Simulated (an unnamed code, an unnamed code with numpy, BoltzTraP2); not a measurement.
# Carriers in CuI, part 3 of 3

Aim: where do the bands of CuI have their extrema, how heavy are electrons and holes, and what Seebeck coefficient follows?

unnamed code; DFT LDA, scalar-relativistic, plane waves, PAW.

So far, gap on the ground-state mesh (eV): step 2 (a first look on a coarse mesh) 1.47; step 3 (relaxing cell and atoms, k-mesh 9×9×4, smearing width 0.02 eV) 1.56; step 9 (k-mesh 9×9×4, smearing width 0.01 eV, other band count) 1.56.

## 10. Transport from the interpolated bands

Boltzmann transport with one relaxation time: doping only moves the chemical potential, and τ drops out of the Seebeck and Hall coefficients.

This step: DFT LDA, scalar-relativistic, plane waves, PAW (unnamed code with numpy post-processing).

Numbers from this step:

| Quantity | Value |
| --- | --- |
| hole density-of-states mass at 300 K | 3.03 m_e, all valleys |
| electron density-of-states mass at 300 K | 0.204 m_e, all valleys; rough where light |
| gap used | 1.563 eV |

Rigid bands, constant relaxation time; rows that the mesh does not resolve are left out; y agrees with x. Transport, by row, the first 40 of 47 rows:

```csv
T (K),"doping (cm^-3, + holes)",mu - E_VBM (eV),S x (uV/K),S z (uV/K),sigma/tau x (1/(Ω m s)),sigma/tau z (1/(Ω m s)),kappa_e/tau x (W/(m K s)),kappa_e/tau z (W/(m K s)),S² sigma/tau x (W/(m K² s)),S² sigma/tau z (W/(m K² s)),"R_H, B along z (cm³/C)",Lorenz number (1e-8 V²/K²),conductivity mass (m_e),minority/majority carriers,mean S with tau ~ 1/DOS (uV/K)
300,-1.00e21,2.285,-38,-32.1,5.62e19,1.00e20,4.06e14,7.16e14,8.11e10,1.03e11,-0.00601,2.39,0.397,5.50e-40,-7.1
300,-3.00e20,2.11,-43.5,-43.1,1.88e19,3.73e19,1.57e14,3.01e14,3.56e10,6.92e10,-0.0209,2.74,0.338,1.60e-36,44.4
300,-1.00e20,1.888,-31,-35,8.11e18,1.44e19,5.81e13,1.05e14,7.79e9,1.77e10,-0.0631,2.41,0.276,2.50e-32,-11.3
300,-3.00e19,1.721,-63.4,-67.5,2.98e18,4.81e18,2.02e13,3.32e13,1.20e10,2.19e10,-0.209,2.28,0.236,5.50e-29,-32.5
300,-3.00e18,1.581,-200.6,-203.9,3.41e17,5.18e17,1.96e12,3.07e12,1.37e10,2.15e10,-2.1,1.94,0.211,1.20e-25,-156.6
300,-1.00e18,1.545,-288.3,-291.4,1.15e17,1.74e17,6.42e11,1.00e12,9.57e9,1.48e10,-6.3,1.88,0.209,1.50e-24,-241.9
300,-1.00e17,1.482,-483.4,-486.3,1.16e16,1.75e16,6.35e10,9.90e10,2.71e9,4.13e9,-63,1.85,0.208,1.70e-22,-435.8
300,1.00e17,0.1859,838.4,837.9,1.72e15,1.17e15,9.69e9,6.72e9,1.21e9,8.24e8,213,1.89,1.83,1.70e-22,789.7
300,1.00e18,0.1263,640,639.5,1.72e16,1.17e16,9.69e10,6.73e10,7.04e9,4.80e9,21.2,1.89,1.83,1.70e-24,591.3
300,3.00e18,0.0977,545.5,545,5.16e16,3.52e16,2.91e11,2.02e11,1.54e10,1.05e10,7.08,1.89,1.83,1.90e-25,496.8
300,1.00e19,0.0661,442.1,441.7,1.72e17,1.17e17,9.73e11,6.75e11,3.36e10,2.29e10,2.12,1.89,1.83,1.70e-26,393.6
300,3.00e19,0.0364,348.4,348.2,5.17e17,3.52e17,2.94e12,2.04e12,6.27e10,4.27e10,0.698,1.91,1.83,1.70e-27,300.5
300,1.00e20,6.00e-4,248.2,248.5,1.73e18,1.18e18,1.01e13,6.93e12,1.06e11,7.26e10,0.203,1.95,1.83,1.30e-28,202
300,3.00e20,-0.0406,163.8,164.7,5.17e18,3.52e18,3.19e13,2.18e13,1.39e11,9.56e10,0.0623,2.06,1.83,8.90e-30,120.3
300,1.00e21,-0.1107,93.2,92.9,1.67e19,1.15e19,1.15e14,7.98e13,1.45e11,9.89e10,0.0148,2.3,1.88,1.80e-31,50.2
600,-1.00e21,2.272,-71.5,-61.6,5.50e19,9.69e19,7.76e14,1.35e15,2.81e11,3.67e11,-0.00603,2.34,0.409,3.30e-20,-1.8
600,-3.00e20,2.08,-81,-78.1,1.89e19,3.65e19,3.46e14,6.24e14,1.24e11,2.22e11,-0.0209,2.95,0.341,4.50e-18,32.5
600,-1.00e20,1.876,-67.6,-74.8,7.90e18,1.42e19,1.20e14,2.17e14,3.61e10,7.97e10,-0.0636,2.53,0.281,7.00e-16,-22.5
600,-3.00e19,1.704,-118.6,-126.5,2.83e18,4.69e18,3.57e13,6.16e13,3.99e10,7.51e10,-0.211,2.14,0.245,6.60e-14,-73.3
600,-1.00e19,1.605,-192.1,-199.6,1.02e18,1.62e18,1.17e13,1.98e13,3.75e10,6.47e10,-0.633,1.98,0.231,1.30e-12,-143.3
600,-3.00e18,1.527,-287.2,-294.3,3.14e17,4.95e17,3.48e12,5.84e12,2.59e10,4.29e10,-2.11,1.9,0.226,2.00e-11,-236
600,-1.00e18,1.465,-379.2,-386.2,1.06e17,1.66e17,1.15e12,1.93e12,1.52e10,2.47e10,-6.33,1.87,0.224,2.00e-10,-327.2
600,-1.00e17,1.344,-576.4,-583.4,1.06e16,1.66e16,1.15e11,1.92e11,3.52e9,5.65e9,-63.3,1.86,0.224,2.10e-8,-524
600,1.00e17,0.4292,937.8,942.5,1.66e15,1.15e15,1.98e10,1.46e10,1.46e9,1.02e9,162,2.02,1.89,2.10e-8,874.8
600,1.00e18,0.3101,739.4,744.1,1.66e16,1.15e16,1.98e11,1.46e11,9.09e9,6.36e9,16.2,2.02,1.89,2.10e-10,676.5
600,3.00e18,0.2532,644.8,649.5,4.99e16,3.45e16,5.93e11,4.38e11,2.07e10,1.45e10,5.41,2.02,1.89,2.30e-11,581.9
600,1.00e19,0.1906,541.2,545.9,1.66e17,1.15e17,1.98e12,1.46e12,4.87e10,3.42e10,1.62,2.02,1.89,2.10e-12,478.3
600,3.00e19,0.133,447,451.8,4.98e17,3.45e17,5.94e12,4.39e12,9.96e10,7.03e10,0.537,2.02,1.89,2.30e-13,384.2
600,1.00e20,0.0678,345,350,1.66e18,1.15e18,1.99e13,1.47e13,1.97e11,1.41e11,0.158,2.03,1.89,1.90e-14,282.4
600,3.00e20,0.0029,255.3,260.8,4.94e18,3.43e18,6.02e13,4.46e13,3.22e11,2.33e11,0.05,2.07,1.91,1.80e-15,193
600,1.00e21,-0.0849,167.5,174.9,1.61e19,1.13e19,2.02e14,1.51e14,4.51e11,3.45e11,0.0127,2.13,1.95,1.00e-16,106.7
900,-1.00e21,2.251,-98.8,-88.8,5.32e19,9.28e19,1.11e15,1.96e15,5.19e11,7.32e11,-0.00609,2.33,0.424,2.00e-13,10.6
900,-3.00e20,2.042,-117.6,-112.4,1.87e19,3.50e19,5.24e14,9.09e14,2.58e11,4.42e11,-0.021,3.01,0.351,1.00e-11,17
900,-1.00e20,1.847,-117.1,-123.6,7.58e18,1.37e19,2.01e14,3.49e14,1.04e11,2.09e11,-0.0644,2.89,0.293,3.70e-10,-37.4
900,-3.00e19,1.672,-171.7,-181.3,2.64e18,4.49e18,5.68e13,9.88e13,7.79e10,1.48e11,-0.214,2.41,0.259,1.20e-8,-107.6
900,-1.00e19,1.556,-250.3,-260.1,9.35e17,1.55e18,1.83e13,3.18e13,5.85e10,1.05e11,-0.643,2.23,0.247,1.60e-7,-187.8
900,-3.00e18,1.45,-348,-357.9,2.87e17,4.70e17,5.43e12,9.40e12,3.48e10,6.02e10,-2.14,2.16,0.243,2.10e-6,-285.7
900,-1.00e18,1.361,-441,-450.8,9.63e16,1.57e17,1.80e12,3.12e12,1.87e10,3.19e10,-6.42,2.14,0.242,1.90e-5,-378.6
900,-1.00e17,1.181,-637.7,-647.9,9.68e15,1.58e16,1.93e11,3.21e11,3.94e9,6.62e9,-64.1,2.24,0.241,0.002,-576
900,1.00e17,0.698,972.5,945.4,1.59e15,1.15e15,1.07e11,1.49e11,1.51e9,1.03e9,122,9.29,1.95,0.002,-102
```

Mean of the diagonal. The Seebeck coefficient by p-type doping:

```csv
p-type doping (cm^-3),300 K (μV/K),600 K (μV/K),900 K (μV/K)
1.0e17,838,939,964
1.0e18,640,741,802
3.0e18,545,646,708
1.0e19,442,543,604
3.0e19,348,449,510
1.0e20,248,347,407
3.0e20,164,257,315
1.0e21,93.1,170,219
```

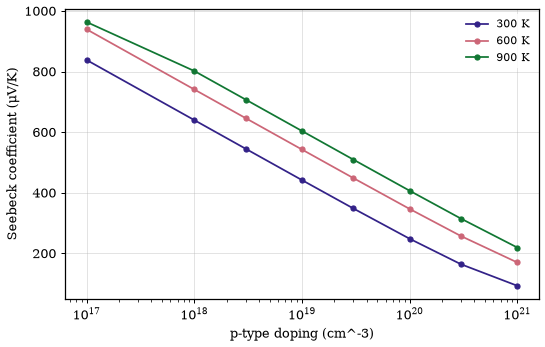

Seebeck coefficient, plotted against p-type doping.

The density of states has structure finer than the step of the table below, so its rows give means over 0.25 eV, whole bins alone (the curve runs from -1.5 to 3.06 eV). Peaks (eV: height): -0.520: 5.22, 3.000: 4.06.

Table of density of states by energy, zero at the valence-band maximum; means over each step:

```csv
energy (eV),density of states (states/eV/cell)
-1.25,6.29
-1.00,4.24
-0.75,4.21
-0.50,4.62
-0.25,2.87
0.00,0.429
0.25,0
0.50,0
0.75,0
1.00,0
1.25,0
1.50,0.00259
1.75,0.0331
2.00,0.0841
2.25,0.508
2.50,1.02
2.75,2.06
```

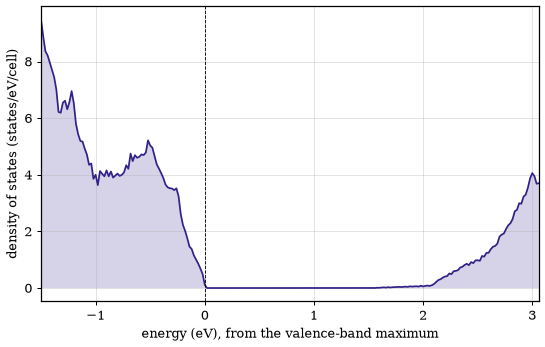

Density of states against energy.

Settings: bands on 18×18×8 points, 1512 star functions (5 a point), sums on 96×96×48; no shift of the gap.

The thermal density-of-states mass of electrons, 0.20 mₑ, agrees with 0.20 mₑ from the curvature and the valley count.

## 11. The same bands in BoltzTraP2

A public code on the same bands checks the own sums.

This step: DFT LDA, scalar-relativistic, plane waves, PAW; rigid bands, constant relaxation time (BoltzTraP2 26.3.1).

Launch:

```bash
> btp2 -vv -n 2 interpolate -m 5 -e -0.1 -E 0.1 boltztrap.boltztrap
> btp2 -vv -n 2 integrate interpolation.bt2 250:800:250
```

Numbers of over 12 decimals in the logs are rounded to 6 here.

The log of the run:

```text
[... loader messages cut ...]
INFO    │ successfully loaded a VASP calculation
INFO    │ Fermi energy: 0.376867
INFO    │ Number of independent second-order linear response tensors: 2
INFO    │ Nvalence (before BANDANA) = 72.0
INFO    │ BANDANA output
INFO    │ 29 0.260825 0.281875 True
INFO    │ 30 0.273655 0.284248 True
INFO    │ 31 0.278188 0.329940 True
INFO    │ 32 0.280780 0.334672 True
INFO    │ 33 0.289100 0.336949 True
INFO    │ 34 0.290988 0.348148 True
INFO    │ 35 0.311952 0.348148 True
INFO    │ 36 0.405585 0.484500 True
INFO    │ 37 0.446635 0.516010 True
INFO    │ Nvalence (after BANDANA chops off low and high lying bands) = 14.0
INFO    │ there are 266 irreducible k points in the input
INFO    │ 1330 irreducible k points have been requested
INFO    │ 12 unique rotations
INFO    │ 15960 total k points in the sphere
INFO    │ 1426 irreducible k points have been generated
INFO    │ the interpolation took 0.181 s
INFO    │ about to save the results to <dir>
INFO    │ saving the results took 0.0677 s
INFO    │ successfully loaded a BT2 calculation
INFO    │ Fermi energy: 0.376867
INFO    │ sucessfully loaded interpolation.bt2
INFO    │ rebuilding the bands took 0.332 s
INFO    │ computing the DOS took 0.148 s
INFO    │ smoothing the DOS took 0.000512 s
INFO    │ Temperatures: [250. 500. 750.]
INFO    │ Fermi level from DFT: 0.376867
INFO    │ Refined Fermi level: 0.376884
INFO    │ Intrinsic chemical potential for each T: [0.37688368 0.37688368 0.37688368]
INFO    │ Chemical potentials: [0.28296042 0.28335588 0.28375135 0.28414682 0.28454228 0.28493775
INFO    │  ...
INFO    │ computing the FD moments took 0.129 s
INFO    │ trace output file: interpolation.trace
INFO    │ conductivity/seebeck output file: interpolation.condtens
INFO    │ Hall coefficient output file: interpolation.halltens
INFO    │ JSON output file: interpolation.btj
```

Run time: 3.8 s. Hardware: 2 threads of Intel Xeon Platinum 8488C (Sapphire Rapids), shared host; peak memory 0.8 GiB; 4.2 s of CPU time.

Resolved: 1.6 or more steps of the interpolation mesh to the thermal or Fermi wavevector, and some 400 points in the thermal shell; interpolated between the rows of .condtens and .halltens to the stated doping; y agrees with x. Transport, by row:

```csv
T (K),"doping (cm^-3, + holes)",mu - E_VBM (eV),S x (uV/K),S z (uV/K),sigma/tau x (1/(Ω m s)),sigma/tau z (1/(Ω m s)),kappa_e/tau x (W/(m K s)),kappa_e/tau z (W/(m K s)),"R_H xyz, B along z (cm³/C)",resolved by the mesh
250,-1.00e21,2.286,-32.6,-31.1,5.90e19,1.02e20,3.16e14,5.64e14,-0.00567,no
250,-3.00e20,2.114,-50.3,-45.4,1.69e19,3.68e19,1.38e14,2.51e14,-0.0233,no
250,-1.00e20,1.894,-49.6,-76.9,8.74e18,1.35e19,4.42e13,8.18e13,-0.0572,no
250,-3.00e19,1.723,-47.7,-71.8,2.83e18,5.38e18,1.89e13,2.35e13,-0.222,no
250,-1.00e19,1.638,-108.6,-64.9,1.08e18,1.70e18,5.36e12,1.02e13,-0.636,no
250,-1.00e18,1.554,-256.1,-299.6,1.19e17,1.70e17,5.62e11,4.75e11,-6.19,no
250,1.00e18,0.0994,631,614.5,1.63e16,1.18e16,6.79e10,5.52e10,20.3,yes
250,1.00e19,0.0491,432.3,416.9,1.64e17,1.18e17,6.88e11,5.56e11,2.03,yes
250,3.00e19,0.024,337,323.7,5.01e17,3.54e17,2.11e12,1.68e12,0.677,yes
250,1.00e20,-0.0071,231.5,225.3,1.74e18,1.18e18,7.55e12,5.76e12,0.204,yes
250,3.00e20,-0.0447,139.8,144.5,5.28e18,3.51e18,2.73e13,1.82e13,0.0653,yes
250,1.00e21,-0.1129,76.2,77.1,1.72e19,1.15e19,9.46e13,6.61e13,0.0152,yes
500,-1.00e21,2.277,-61.4,-51.3,5.55e19,9.72e19,6.52e14,1.15e15,-0.00601,yes
500,-3.00e20,2.091,-68.1,-69.2,1.88e19,3.67e19,2.87e14,5.24e14,-0.0211,no
500,-1.00e20,1.883,-56.4,-69.7,8.07e18,1.41e19,9.61e13,1.76e14,-0.0624,no
500,-3.00e19,1.711,-101.7,-109.5,2.86e18,4.82e18,3.09e13,4.88e13,-0.212,no
500,-1.00e19,1.617,-170.8,-174,1.03e18,1.63e18,9.99e12,1.77e13,-0.637,no
500,-1.00e18,1.494,-353.7,-359.6,1.08e17,1.69e17,9.93e11,1.55e12,-6.39,no
500,1.00e18,0.2457,713.3,714.3,1.69e16,1.15e16,1.61e11,1.20e11,17.3,yes
500,1.00e19,0.146,515.2,516.2,1.69e17,1.15e17,1.63e12,1.21e12,1.72,yes
500,3.00e19,0.0977,420.9,422.3,5.06e17,3.46e17,4.91e12,3.64e12,0.572,yes
500,1.00e20,0.0425,318.6,320.9,1.69e18,1.15e18,1.66e13,1.22e13,0.169,yes
500,3.00e20,-0.0142,229.1,233,5.05e18,3.44e18,5.15e13,3.76e13,0.0538,yes
500,1.00e21,-0.0952,145.1,151.3,1.64e19,1.13e19,1.77e14,1.31e14,0.0135,yes
750,-1.00e21,2.263,-85.8,-74.6,5.42e19,9.44e19,9.49e14,1.67e15,-0.00606,yes
750,-3.00e20,2.062,-99.1,-95.2,1.88e19,3.59e19,4.40e14,7.75e14,-0.021,yes
750,-1.00e20,1.864,-91.7,-101.4,7.79e18,1.39e19,1.59e14,2.83e14,-0.0636,no
750,-3.00e19,1.69,-145,-153.2,2.73e18,4.60e18,4.51e13,7.83e13,-0.213,no
750,-1.00e19,1.583,-221.8,-229.5,9.70e17,1.58e18,1.46e13,2.55e13,-0.642,no
750,-1.00e18,1.415,-411.1,-418.5,1.00e17,1.62e17,1.44e12,2.47e12,-6.43,no
750,1.00e18,0.4126,773.2,779.7,1.62e16,1.13e16,2.32e11,1.71e11,14.3,yes
750,1.00e19,0.2634,575,581.5,1.62e17,1.13e17,2.34e12,1.72e12,1.43,yes
750,3.00e19,0.1917,480.7,487.3,4.86e17,3.39e17,7.02e12,5.15e12,0.475,yes
750,1.00e20,0.1115,378.1,384.9,1.62e18,1.13e18,2.34e13,1.72e13,0.141,yes
750,3.00e20,0.0338,286.8,294.2,4.82e18,3.38e18,7.06e13,5.15e13,0.045,yes
750,1.00e21,-0.0657,194.5,202.8,1.57e19,1.12e19,2.34e14,1.68e14,0.0118,yes
```

## 12. Summary of results

```yaml
gap: 1.563 eV, direct
valence_band_maximum: Γ
conduction_band_minimum: Γ
electron_masses_m: 0.154, 0.22, 0.22
hole_masses_along_100_from_the_top_branch_down_m: 3.03, 0.204
hole_masses_along_001_from_the_top_branch_down_m: 2.45, 2.45
seebeck_coefficient_at_300_k_p_type_1e19_cm_minus3_x_y_z: 442, 442, 442 µV/K
```

CuI has a direct gap of 1.56 eV at this level, from Γ to Γ, with conductivity masses of 0.19 mₑ (from the curvature) for electrons and 1.8 mₑ (thermal average) for holes. The valence top is 2-fold degenerate, so holes have several branches whose masses depend on direction. At 1e20 cm⁻³ and 300 K the power factor over τ is larger for holes, by a factor of 8.6; equal relaxation times are assumed, which favours heavy bands. Between 1e17 and 1e18 cm⁻³ the Seebeck coefficient of holes falls by 198 µV/K, the (k/e) ln 10 = 198 µV/K a decade of a non-degenerate gas. Semilocal functionals usually give gaps that are too small, and light masses that are too light along with them. Spin–orbit coupling is left out, which can shift and split bands of the heavier elements. If the crystal is layered, the relaxed spacing and all that follows from it lack the dispersion forces that bind the layers.

[Launcher and loader lines and one remark on files are left out of these logs.]

[Logs are printed without paths, hosts, clocks, repeated set-up lines and the standing remarks that a program may print on its own settings, such as how far it seeks lower states.]

[Hosts, paths, dates, database ids (printed as entryN), source tags and the programs' standing remarks are cut or masked in the printed files.]
